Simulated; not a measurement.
# Hf3SiMo: one candidate of a structure search, part 2 of 3

Where does this trial cell of Hf3SiMo go when cell and atoms are let free?

DFT PBE, scalar-relativistic, plane waves, PAW.

### 3 Coarse relaxation

File input.yaml:

```yaml
crystal:
  lattice:
    - [4.28185309, 0.0, 0.0]
    - [0.0, 4.28185309, 0.0]
    - [0.0, 0.0, 4.28185309]
  atoms:
    - { symbol: Hf, position: [0.5, 0.0, 0.0] }
    - { symbol: Hf, position: [0.0, 0.5, 0.0] }
    - { symbol: Hf, position: [0.0, 0.0, 0.5] }
    - { symbol: Si, position: [0.0, 0.0, 0.0] }
    - { symbol: Mo, position: [0.5, 0.5, 0.5] }
basis:
  ecutwfc: 420
kpoints:
  mp_grid: { grid: [4, 4, 4] }
hamiltonian:
  xc: pbe
scf:
  occupations: { method: gaussian, width: 0.1 }
  lower_state_search: "off"
output:
  forces: true
  stress: true
  eigenvalues: true
relax:
  adjacent_minimum: "off"
  f_tol: 0.04
  max_steps: 70
  cell: { stress_tol: 0.4 }
```

Started as:

```
$ dft run input.yaml --threads 1 --pin off --max-ram 2560MiB --backend cpu --events-out ev --progress --plain --runs-dir out
```

What it wrote:

```text
Warning: RAYON_NUM_THREADS=1 ignored (pool sized by the plan → 1); use --threads N
Engine: dft, aarch64-unknown-linux-gnu
Pseudopotentials: kind: paw
Pseudopotential: Hf, paw, valence charge 26, recommended cutoff 420 eV (normal), Hf.paw
Pseudopotential: Si, paw, valence charge 4, recommended cutoff 420 eV (normal), Si.paw
Pseudopotential: Mo, paw, valence charge 14, recommended cutoff 420 eV (normal), Mo.paw
Functional definition: PBE
  parameter kappa = 0.804
  parameter beta = 0.06672455060314922
  exchange = pbe_x(kappa = kappa, mu = beta*pi^2/3)
  correlation = pbe_c(beta = beta)
Crystal: 5 atoms, lattice volume = 78.505 Å³
Basis set: ecut = 420 eV, 1551 PW (Γ), exchange–correlation on 60×60×60 points (8 copies of the dense FFT grid, shifted against one another)
Bands: 58, of which v1, the nominal top of the filled ones, is band 48 counted from 1 (47 counted from 0)
Symmetry: 48 space group operations
Space group: Pm-3m (ITA 221), of the structure as read, at distance tolerance 4.3e-5 Å
k-points: 10 of 64
Non-local potential: Hf, projectors of the file, l = 0: 3, l = 1: 2, l = 2: 2, l = 3: 3
Non-local potential: Si, projectors of the file, l = 0: 2, l = 1: 2, l = 2: 2
Non-local potential: Mo, projectors of the file, l = 0: 3, l = 1: 2, l = 2: 2, l = 3: 1
PAW form: soft (Blöchl's): semilocal exchange-correlation on the pseudo side does not see the compensation charge
PAW one-centre angular grid: Hf, 590 points (default); XC on 64 Gauss nodes
PAW one-centre angular grid: Si, 110 points (default); XC on 64 Gauss nodes
PAW one-centre angular grid: Mo, 590 points (default); XC on 64 Gauss nodes
Initial density: superposition of atomic densities (neutral atoms: chi_scale 0, normalization atom), corrected by the library's trained network
Initial wavefunctions: pseudopotential atomic-orbital guess
Functional: x = pbe(κ = 0.804, μ = 0.2195149727645171), c = pbe(β = 0.06672455060314922)
SCF iter   1: F=—  HF=-52746.703657 eV  |F-HF|=—  |Δ(HF+E_count)|=         —  Δρ=1.88e-2  dr2=7.26e-1  ethr=1.77e-3  ⟨swp⟩=5.2  Hψ=1918  notcnv=0
preconditioner: auto → Kerker (q_TF=auto, 2.821 Å⁻¹)  [metal: Δε(μ)=0.092 eV  Ē_g=17.284 eV  σ=0.100 eV  W_gap=0.46  n_scr=26 (ndim 8)  ℏωp=39.3 eV  f_vac=0.000  D(μ)=4.82/eV (n_scr^D=56)]
SCF iter   2: F=—  HF=-52746.657991 eV  |F-HF|=—  |Δ(HF+E_count)|=   4.57e-2  Δρ=1.06e-2  dr2=2.33e-1  ethr=7.56e-4  ⟨swp⟩=1.1  Hψ=671  notcnv=0  defer=1
SCF iter   3: F=—  HF=-52746.644826 eV  |F-HF|=—  |Δ(HF+E_count)|=   1.32e-2  Δρ=2.02e-3  dr2=3.22e-3  ethr=2.43e-4  ⟨swp⟩=1.9  Hψ=589  notcnv=0  defer=1
SCF iter   4: F=—  HF=-52746.640548 eV  |F-HF|=—  |Δ(HF+E_count)|=   4.28e-3  Δρ=1.39e-3  dr2=1.37e-3  ethr=3.35e-6  ⟨swp⟩=2.0  Hψ=1024  notcnv=0  defer=1
SCF iter   5: F=—  HF=-52746.640577 eV  |F-HF|=—  |Δ(HF+E_count)|=   2.89e-5  Δρ=7.75e-4  dr2=1.20e-3  ethr=1.43e-6  ⟨swp⟩=2.0  Hψ=996  notcnv=0  defer=4
SCF iter   6: F=—  HF=-52746.640483 eV  |F-HF|=—  |Δ(HF+E_count)|=   9.42e-5  Δρ=1.87e-4  dr2=7.08e-5  ethr=1.25e-6  ⟨swp⟩=1.6  Hψ=567  notcnv=0  defer=4
SCF iter   7: F=—  HF=-52746.640661 eV  |F-HF|=—  |Δ(HF+E_count)|=   1.78e-4  Δρ=2.61e-5  dr2=1.18e-6  ethr=7.38e-8  ⟨swp⟩=1.7  Hψ=573  notcnv=0  defer=10
SCF iter   8: F=-52746.640661 eV  HF=-52746.640661 eV  |F-HF|=1.10e-8  |Δ(HF+E_count)|=   1.56e-7  Δρ=4.35e-6  dr2=2.19e-8  ethr=1.04e-10  ⟨swp⟩=8.6  Hψ=2861  notcnv=0
SCF 1 converged in 8 iterations: F = -52746.640661 eV  dr2 = 2.19e-8
relax step   1: F+E_penalty+E_count = -52746.64066078 eV  Δ(F+E_penalty+E_count) = +0.000e0 eV  max|allowed force component| = 3.839e-29 eV/Å  Δτ_max = 0.0000 Å  P = +74.256 GPa  Ω = 78.505 Å³  (8 SCF iters, dr2 threshold 1.00e-7 eV, accepted)
Crystal: 5 atoms, lattice volume = 90.555 Å³
Basis set: ecut = 420 eV, 1791 PW (Γ), exchange–correlation on 60×60×60 points (8 copies of the dense FFT grid, shifted against one another)
Initial density: handed on by an earlier stage of this run
Initial wavefunctions: those handed on with the density
SCF iter   1: F=—  HF=-52751.607349 eV  |F-HF|=—  |Δ(HF+E_count)|=         —  Δρ=6.88e-2  dr2=1.40e1  ethr=3.10e-3  ⟨swp⟩=7.2  Hψ=2329  notcnv=0
preconditioner: auto → Resta (q_TF=auto, 2.755 Å⁻¹)  ε∞=5.7  [insulator: Δε(μ)=0.169 eV  Ē_g=16.959 eV  σ=0.100 eV  W_gap=0.74  n_scr=26 (ndim 8)  ℏωp=36.6 eV  f_vac=0.000  D(μ)=3.74/eV (n_scr^D=26)  ε∞_Penn≈5.7]
SCF iter   2: F=—  HF=-52750.791339 eV  |F-HF|=—  |Δ(HF+E_count)|=   8.16e-1  Δρ=3.02e-2  dr2=2.86e0  ethr=3.10e-3  ⟨swp⟩=1.8  Hψ=709  notcnv=0  defer=19
preconditioner: auto → Kerker (q_TF=auto, 2.755 Å⁻¹)  [metal: Δε(μ)=0.088 eV  Ē_g=16.949 eV  σ=0.100 eV  W_gap=0.43  n_scr=26 (ndim 8)  ℏωp=36.6 eV  f_vac=0.000  D(μ)=5.71/eV (n_scr^D=56)]
SCF iter   3: F=—  HF=-52750.584230 eV  |F-HF|=—  |Δ(HF+E_count)|=   2.07e-1  Δρ=4.05e-3  dr2=2.20e-2  ethr=2.98e-3  ⟨swp⟩=2.0  Hψ=622  notcnv=0  defer=19
SCF iter   4: F=—  HF=-52750.585958 eV  |F-HF|=—  |Δ(HF+E_count)|=   1.73e-3  Δρ=1.24e-3  dr2=1.60e-3  ethr=2.29e-5  ⟨swp⟩=1.8  Hψ=725  notcnv=0  defer=31
SCF iter   5: F=—  HF=-52750.585926 eV  |F-HF|=—  |Δ(HF+E_count)|=   3.23e-5  Δρ=4.10e-4  dr2=7.83e-5  ethr=1.67e-6  ⟨swp⟩=2.0  Hψ=1024  notcnv=0  defer=31
SCF iter   6: F=—  HF=-52750.586043 eV  |F-HF|=—  |Δ(HF+E_count)|=   1.17e-4  Δρ=1.28e-4  dr2=1.15e-5  ethr=8.15e-8  ⟨swp⟩=3.0  Hψ=1230  notcnv=0  defer=31
SCF iter   7: F=—  HF=-52750.586030 eV  |F-HF|=—  |Δ(HF+E_count)|=   1.22e-5  Δρ=4.70e-5  dr2=1.36e-6  ethr=1.20e-8  ⟨swp⟩=2.0  Hψ=1023  notcnv=0  defer=31
SCF iter   8: F=-52750.586028 eV  HF=-52750.586028 eV  |F-HF|=7.27e-8  |Δ(HF+E_count)|=   2.15e-6  Δρ=1.54e-5  dr2=1.71e-7  ethr=5.21e-10  ⟨swp⟩=11.0  Hψ=3000  notcnv=0
SCF 2 converged in 8 iterations: F = -52750.586028 eV  dr2 = 1.71e-7
relax step   2: F+E_penalty+E_count = -52750.58602811 eV  Δ(F+E_penalty+E_count) = -3.945e0 eV  max|allowed force component| = 1.333e-29 eV/Å  Δτ_max = 0.0000 Å  P = +34.838 GPa  Ω = 90.555 Å³  energy of the carried Pulay correction = -5.398e-3 eV  (8 SCF iters, dr2 threshold 5.00e-7 eV, accepted)
Crystal: 5 atoms, lattice volume = 103.779 Å³
Basis set: ecut = 420 eV, 2007 PW (Γ), exchange–correlation on 60×60×60 points (8 copies of the dense FFT grid, shifted against one another)
SCF iter   1: F=—  HF=-52753.350462 eV  |F-HF|=—  |Δ(HF+E_count)|=         —  Δρ=7.25e-2  dr2=1.83e1  ethr=3.10e-3  ⟨swp⟩=7.5  Hψ=2291  notcnv=0
preconditioner: auto → Kerker (q_TF=auto, 2.693 Å⁻¹)  [metal: Δε(μ)=0.022 eV  Ē_g=15.304 eV  σ=0.100 eV  W_gap=0.13  n_scr=32 (ndim 8)  ℏωp=33.0 eV  f_vac=0.000  D(μ)=9.06/eV (n_scr^D=92)]
SCF iter   2: F=—  HF=-52752.593979 eV  |F-HF|=—  |Δ(HF+E_count)|=   7.56e-1  Δρ=3.22e-2  dr2=3.96e0  ethr=3.10e-3  ⟨swp⟩=1.5  Hψ=690  notcnv=0  defer=9
SCF iter   3: F=—  HF=-52752.346962 eV  |F-HF|=—  |Δ(HF+E_count)|=   2.47e-1  Δρ=7.87e-3  dr2=2.51e-1  ethr=3.10e-3  ⟨swp⟩=1.7  Hψ=591  notcnv=0  defer=9
SCF iter   4: F=—  HF=-52752.336506 eV  |F-HF|=—  |Δ(HF+E_count)|=   1.05e-2  Δρ=1.57e-3  dr2=1.52e-3  ethr=2.62e-4  ⟨swp⟩=2.4  Hψ=999  notcnv=0  defer=27
SCF iter   5: F=—  HF=-52752.332696 eV  |F-HF|=—  |Δ(HF+E_count)|=   3.81e-3  Δρ=9.23e-4  dr2=1.11e-3  ethr=1.59e-6  ⟨swp⟩=2.0  Hψ=1041  notcnv=0  defer=28
SCF iter   6: F=—  HF=-52752.332725 eV  |F-HF|=—  |Δ(HF+E_count)|=   2.88e-5  Δρ=2.25e-4  dr2=1.20e-4  ethr=1.16e-6  ⟨swp⟩=2.6  Hψ=959  notcnv=0  defer=28
SCF iter   7: F=—  HF=-52752.332809 eV  |F-HF|=—  |Δ(HF+E_count)|=   8.41e-5  Δρ=6.51e-5  dr2=4.74e-6  ethr=1.25e-7  ⟨swp⟩=2.0  Hψ=938  notcnv=0  defer=28
SCF iter   8: F=-52752.332808 eV  HF=-52752.332809 eV  |F-HF|=1.71e-7  |Δ(HF+E_count)|=   5.73e-7  Δρ=1.37e-5  dr2=2.61e-7  ethr=5.21e-10  ⟨swp⟩=10.3  Hψ=2725  notcnv=0
SCF 3 converged in 8 iterations: F = -52752.332808 eV  dr2 = 2.61e-7
relax step   3: F+E_penalty+E_count = -52752.33280847 eV  Δ(F+E_penalty+E_count) = -1.747e0 eV  max|allowed force component| = 2.837e-28 eV/Å  Δτ_max = 0.0000 Å  P = +9.900 GPa  Ω = 103.779 Å³  energy of the carried Pulay correction = -1.051e-2 eV  (8 SCF iters, dr2 threshold 5.00e-7 eV, accepted)
[... 15 lines left out ...]
relax step   4: F+E_penalty+E_count = -52752.54922625 eV  Δ(F+E_penalty+E_count) = -2.164e-1 eV  max|allowed force component| = 1.386e-29 eV/Å  Δτ_max = 0.0000 Å  P = +1.405 GPa  Ω = 110.154 Å³  energy of the carried Pulay correction = -1.272e-2 eV  (9 SCF iters, dr2 threshold 5.00e-7 eV, accepted)
[... 12 lines left out ...]
relax step   5: F+E_penalty+E_count = -52752.55405349 eV  Δ(F+E_penalty+E_count) = -4.827e-3 eV  max|allowed force component| = 2.924e-29 eV/Å  Δτ_max = 0.0000 Å  P = -0.062 GPa  Ω = 111.416 Å³  energy of the carried Pulay correction = -1.314e-2 eV  (8 SCF iters, dr2 threshold 5.00e-7 eV, accepted)
[... 11 lines left out ...]
relax step   6: F+E_penalty+E_count = -52752.60792938 eV  Δ(F+E_penalty+E_count) = -5.388e-2 eV  max|allowed force component| = 2.711e-29 eV/Å  Δτ_max = 0.0000 Å  P = +0.815 GPa  Ω = 111.416 Å³  stress off target by 8.15e-1 GPa  SCF on the basis re-selected at this cell (its energy is not comparable with the rows above)  (6 SCF iters)
[... 12 lines left out ...]
relax step   7: F+E_penalty+E_count = -52752.60974465 eV  Δ(F+E_penalty+E_count) = -1.815e-3 eV  max|allowed force component| = 1.133e-29 eV/Å  Δτ_max = 0.0000 Å  P = +0.089 GPa  Ω = 112.127 Å³  energy of the carried Pulay correction = -1.802e-4 eV  (6 SCF iters, dr2 threshold 5.00e-7 eV, accepted)
iter 1 solved again at ethr=8.74e-7 eV; its pass at ethr=3.10e-3 eV (dr2=8.39e-4 eV) is discarded
SCF iter   1: F=—  HF=-52752.609933 eV  |F-HF|=—  |Δ(HF+E_count)|=         —  Δρ=2.50e-5  dr2=3.01e-8  ethr=8.74e-7  ⟨swp⟩=3.0  Hψ=3041  notcnv=0
eigensolver tolerance schedule: the retry pair's looser diagonalisation over-reported the residual by 27833.43 of it (diagonalisation noise at an unbounded share of the residual, at the tolerance the schedule requests for it); recorded, not acted on — ethr = c·dr2/N_el stays at c = 1.0e-1
preconditioner: auto → Resta (q_TF=auto, 2.659 Å⁻¹)  ε∞=5.2  [insulator: Δε(μ)=0.112 eV  Ē_g=15.451 eV  σ=0.100 eV  W_gap=0.57  n_scr=32 (ndim 8)  ℏωp=31.8 eV  f_vac=0.000  D(μ)=3.42/eV (n_scr^D=26)  ε∞_Penn≈5.2]
SCF iter   2: F=—  HF=-52752.609870 eV  |F-HF|=—  |Δ(HF+E_count)|=   6.30e-5  Δρ=1.32e-5  dr2=2.06e-8  ethr=3.14e-11  ⟨swp⟩=3.4  Hψ=1552  notcnv=0
SCF iter   3: F=—  HF=-52752.609870 eV  |F-HF|=—  |Δ(HF+E_count)|=   3.76e-7  Δρ=7.57e-6  dr2=5.50e-9  ethr=2.15e-11  ⟨swp⟩=2.0  Hψ=898  notcnv=0
iter 4 did not close the SCF: its close was put off for the readings that it lacked (scf_convergence_deferred on its scf_iter line)
SCF iter   4: F=-52752.609870 eV  HF=-52752.609870 eV  |F-HF|=5.18e-9  |Δ(HF+E_count)|=   1.83e-7  Δρ=1.34e-6  dr2=3.19e-10  ethr=5.73e-12  ⟨swp⟩=2.0  Hψ=889  notcnv=0
iter 5 did not close the SCF: its close was put off for the readings that it lacked (scf_convergence_deferred on its scf_iter line)
SCF iter   5: F=-52752.609870 eV  HF=-52752.609870 eV  |F-HF|=8.73e-11  |Δ(HF+E_count)|=   5.17e-9  Δρ=2.55e-7  dr2=4.34e-11  ethr=1.00e-12  ⟨swp⟩=2.7  Hψ=1027  notcnv=0
SCF iter   6: F=-52752.609870 eV  HF=-52752.609870 eV  |F-HF|=1.46e-11  |Δ(HF+E_count)|=  9.46e-11  Δρ=4.50e-8  dr2=2.02e-12  ethr=1.00e-12  ⟨swp⟩=2.3  Hψ=1434  notcnv=0
SCF 8 converged in 6 iterations: F = -52752.609870 eV  dr2 = 2.02e-12
relax step   8: F+E_penalty+E_count = -52752.60987011 eV  Δ(F+E_penalty+E_count) = -1.255e-4 eV  max|allowed force component| = 1.906e-29 eV/Å  Δτ_max = 0.0000 Å  P = +0.088 GPa  Ω = 112.127 Å³  stress off target by 8.79e-2 GPa  SCF on the basis re-selected at this cell (its energy is not comparable with the rows above)  (6 SCF iters)
basis re-selected at this cell: Δ(F+E_penalty+E_count) = -1.255e-4 eV, ΔP = -0.001 GPa vs the last step (what re-selecting the basis moved, of the pressure what is left beyond the Pulay correction that the steps carried, after the strain that the cell walked since its last selection, with what the two solves' SCF thresholds leave and, on support functions, any second-order correction that the steps lacked; it is no measure of the basis error at this ecutwfc). This SCF's stress stands 8.79e-2 GPa from its target on what of the cell is left free (relax.cell.stress_tol is 4.00e-1 GPa) and its largest allowed force component is 1.91e-29 eV/Å (relax.f_tol is 4.00e-2 eV/Å): within both
SCF converged after 6 iterations
Free energy (F): -52752.609870 eV
Harris-Foulkes:  -52752.609870 eV  (|F-HF|=1.46e-11)
Internal energy: -52752.592763 eV  (E = F + TS)
E sigma→0 (E₀):  -52752.601316 eV
Entropy (-TS):   -0.017108 eV (-3.422 meV/atom)
Fermi energy:    15.086331 eV
--- Per-component energies (eV) ---
  E_band       = -336.456873
  E_kinetic    = 1743.366156
  E_local      = -18754.380990  (includes V_loc(G=0)·N_el)
  E_nonlocal   = -3560.221426
  E_hartree    = 8588.966903
  E_xc         = -1134.272124
  E_vxc        = -1067.978303  (∫ρ·V_xc dr)
  E_paw        = -24495.910402  (= ΣΔE_a)
  E_vpaw       = 4124.823855  (= ΣTr[D̂ρ^β])
  E_aug_tail   = 0.000056  (compensation charges beyond the density's cutoff)
  E_ewald      = -15140.140935
  E_smearing   = -0.017108  (= −TS)
  E_closure    = 0.000000  (closes the sum)
  Σ components = -52752.609870   (vs F -52752.609870, Δ=0.00e0)
--- Forces (eV/Å), atoms counted from 1 ---
  atom   1  Hf    -0.00000000     0.00000000    -0.00000000
  atom   2  Hf    -0.00000000     0.00000000    -0.00000000
  atom   3  Hf     0.00000000    -0.00000000     0.00000000
  atom   4  Si     0.00000000    -0.00000000     0.00000000
  atom   5  Mo     0.00000000     0.00000000    -0.00000000
  max |Σ_I F_I| component: 2.04e-29 eV/Å
--- Stress (GPa, compression-positive) ---
        0.087923       0.000000       0.000000
        0.000000       0.087923      -0.000000
        0.000000      -0.000000       0.087923
  P = ⅓ Tr σ = 0.0879 GPa (0.879 kbar)
--- Band table (eV; the first three rows and the last of 10) ---
  k-point 0: bands = ["-46.6062", "-46.5829", "-46.5829", "-45.6611", "-19.6600", "-19.6600", "-19.6600", "-15.4434", "-15.4434", "-15.4434", "-15.2142", "-15.2142", "-15.2142", "-15.1497", "-15.1497", "-15.1497", "3.3953", "3.3953", "3.3953", "3.4043", "3.4043", "3.4043", "3.4318", "3.4358", "3.4358", "3.4358", "3.4490", "3.4490", "3.4490", "3.4619", "3.4619", "3.4740", "3.4740", "3.4740", "3.4797", "3.4797", "3.4797", "5.4741", "10.9500", "12.9273", "12.9273", "13.2890", "13.2890", "13.2890", "14.6734", "14.6734", "14.6734", "15.5638", "15.5638", "15.5638", "16.9613", "16.9613", "18.0425", "18.0425", "19.3243", "19.3243", "19.3243", "20.0629"]
  k-point 1: bands = ["-46.6032", "-46.5857", "-46.5829", "-45.6611", "-19.6600", "-19.6597", "-19.6597", "-15.4240", "-15.4240", "-15.4117", "-15.2215", "-15.2215", "-15.2158", "-15.1937", "-15.1632", "-15.1632", "3.3948", "3.3969", "3.3969", "3.4034", "3.4034", "3.4049", "3.4353", "3.4357", "3.4357", "3.4359", "3.4485", "3.4523", "3.4523", "3.4578", "3.4619", "3.4634", "3.4727", "3.4727", "3.4771", "3.4771", "3.4776", "5.9049", "11.1608", "12.5109", "13.3134", "13.3134", "13.3229", "13.5520", "13.8229", "14.6453", "14.6453", "15.1483", "15.6591", "15.6591", "16.6438", "17.0983", "17.1438", "17.9105", "18.2709", "18.2709", "19.2322", "19.2599"]
  k-point 2: bands = ["-46.5983", "-46.5903", "-46.5829", "-45.6612", "-19.6600", "-19.6593", "-19.6593", "-15.4005", "-15.4005", "-15.3563", "-15.2613", "-15.2348", "-15.2348", "-15.2174", "-15.1749", "-15.1749", "3.3944", "3.4002", "3.4002", "3.4009", "3.4009", "3.4055", "3.4355", "3.4355", "3.4362", "3.4412", "3.4483", "3.4513", "3.4544", "3.4581", "3.4581", "3.4619", "3.4677", "3.4677", "3.4755", "3.4758", "3.4758", "6.4749", "10.6000", "12.9507", "13.3331", "13.3331", "13.3615", "13.8563", "14.1606", "14.3928", "14.6753", "14.6753", "15.5750", "15.6692", "15.6692", "16.7096", "17.3394", "17.7138", "17.8009", "17.8009", "17.9427", "19.1620"]
  k-point 9: bands = ["-46.5902", "-46.5902", "-46.5902", "-45.6612", "-19.6617", "-19.6617", "-19.6617", "-15.6408", "-15.3449", "-15.3449", "-15.3449", "-15.2071", "-15.2071", "-15.1270", "-15.1270", "-15.1270", "3.3943", "3.3943", "3.3943", "3.4059", "3.4059", "3.4059", "3.4085", "3.4249", "3.4249", "3.4419", "3.4419", "3.4419", "3.4580", "3.4580", "3.4580", "3.4624", "3.4781", "3.4781", "3.4893", "3.4893", "3.4893", "9.0348", "10.3015", "10.3015", "10.3015", "12.9063", "14.3183", "14.3183", "14.3183", "15.2449", "15.2449", "15.4492", "15.4492", "15.4492", "16.5251", "16.5251", "16.5251", "18.2333", "18.2333", "18.2333", "19.4973", "19.4973"]
--- Relaxed structure (6 steps of the walk, 6 accepted, 2 SCFs on fresh bases) ---
  F+E_penalty+E_count = -52752.60987011 eV   max|allowed force component| = 1.906e-29 eV/Å   (the final SCF, on the basis selected at the relaxed cell)
  cell:  # Å, volume = 112.1269 Å³
    - [4.822105012365157, 2.559881884414701e-33, 3.209883240645393e-34]
    - [-8.02470810161354e-36, 4.822105012365157, -2.5679065925163143e-34]
    - [4.429638872090642e-33, -2.5679065925163143e-34, 4.822105012365157]
  atoms:
    - { symbol: Hf, position: [0.5, 1.932686633459596e-37, -4.685300927529327e-37] }
    - { symbol: Hf, position: [1.5988589417213724e-36, 0.5, 4.568289442489581e-47] }
    - { symbol: Hf, position: [-7.437915221131752e-37, 4.275337096958239e-37, 0.5] }
    - { symbol: Si, position: [1.932686618426174e-37, 3.98250578713207e-37, -1.1713252330226424e-37] }
    - { symbol: Mo, position: [0.5, 0.5, 0.5] }
```

Run time: 28 s. Hardware: 1 thread of Arm Neoverse V2, shared host; peak memory 0.42 GiB.

The steps of the relaxation:

| step | E - E(step 1) (eV/cell) | largest force component (eV/Å) | pressure (GPa) | volume (Å³) |
| --- | --- | --- | --- | --- |
| 1 | 0.0000 | 0.0000 | 74.26 | 78.50 |
| 2 | -3.9454 | 0.0000 | 34.84 | 90.55 |
| 3 | -5.6921 | 0.0000 | 9.90 | 103.78 |
| 4 | -5.9086 | 0.0000 | 1.41 | 110.15 |
| 5 | -5.9134 | 0.0000 | -0.06 | 111.42 |
| 6 | -5.9673 | 0.0000 | 0.82 | 111.42 |
| 7 | -5.9691 | 0.0000 | 0.09 | 112.13 |
| 8 | -5.9692 | 0.0000 | 0.09 | 112.13 |

Step 1 is the start. Steps 6, 8 each repeat the geometry before them on a plane-wave basis chosen anew, so the energy can jump there without any move.

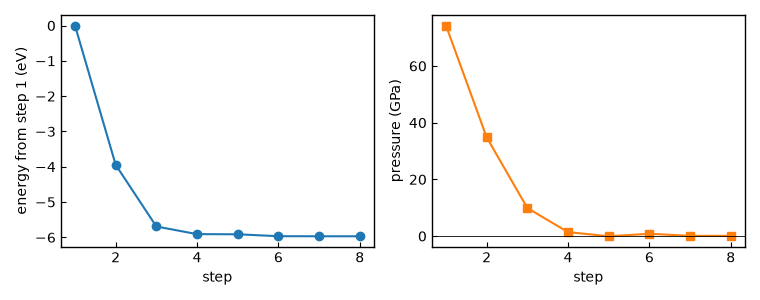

Energy and pressure along the relaxation.

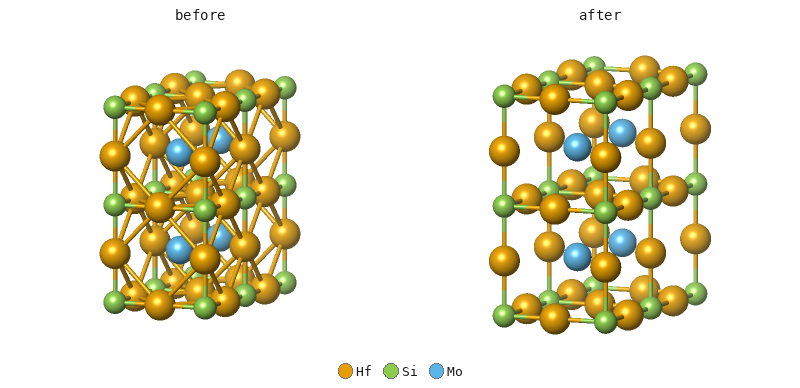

The structure before (left) and after (right) the relaxation, drawn at the same scale.

|  | before | after | change |
| --- | --- | --- | --- |
| a (Å) | 4.282 | 4.822 | +12.6 % |
| b (Å) | 4.282 | 4.822 | +12.6 % |
| c (Å) | 4.282 | 4.822 | +12.6 % |
| volume (Å³/atom) | 15.70 | 22.43 | +42.8 % |
| shortest distance (Å) | 2.141 | 2.411 | +12.6 % |
| space group (0.01 Å) | Pm-3m | Pm-3m | same |

The run keeps the 48 symmetry operations of the start, so it could not have lowered the symmetry.

[end of part 2 of 3]
